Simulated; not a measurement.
# Atoms in Rb₂HfF₆

Rb₂HfF₆, trigonal, space group P3̄m1 (No. 164); a = 6.102 Å and c = 4.799 Å. This is the relaxed structure, by PBEsol.

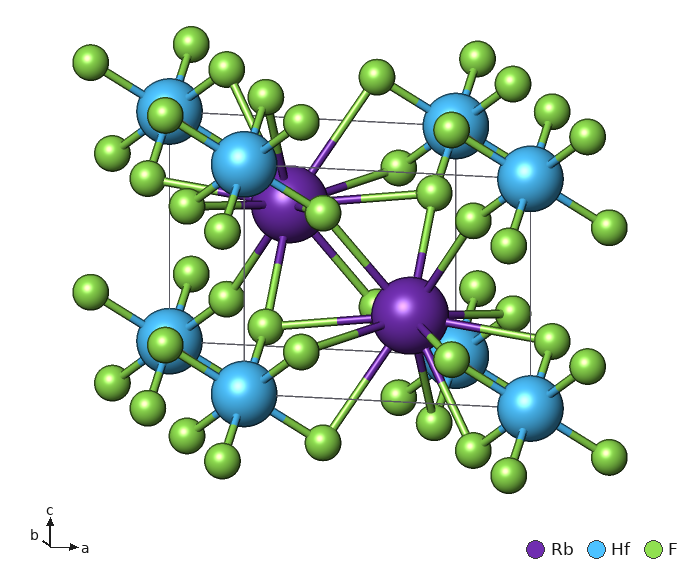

Thin lines mark the conventional cell. Atoms beyond the cell are drawn where they complete the neighbours of those inside.

Each Rb has twelve F neighbours, three at 2.90 Å and nine at 3.07–3.17 Å, at the corners of a distorted anticuboctahedron. Around each Hf lie six F, at the corners of an octahedron, 2.00 Å away. No two HfF₆ octahedra have an atom in common. Each F is bound to one Hf and four Rb. Taken together, the bonds run through the whole crystal in three dimensions.

With 1 formula unit in a cell of 154.7 Å³ the density is 4.97 g/cm³. The run says nothing on whether this crystal structure is the stable one.

Run time: 50 s on 1 thread of Arm Neoverse V2, shared host (cell relaxation, PBEsol, Rb2HfF6, 9 atoms, k-mesh 5×5×6, cutoff 420 eV).
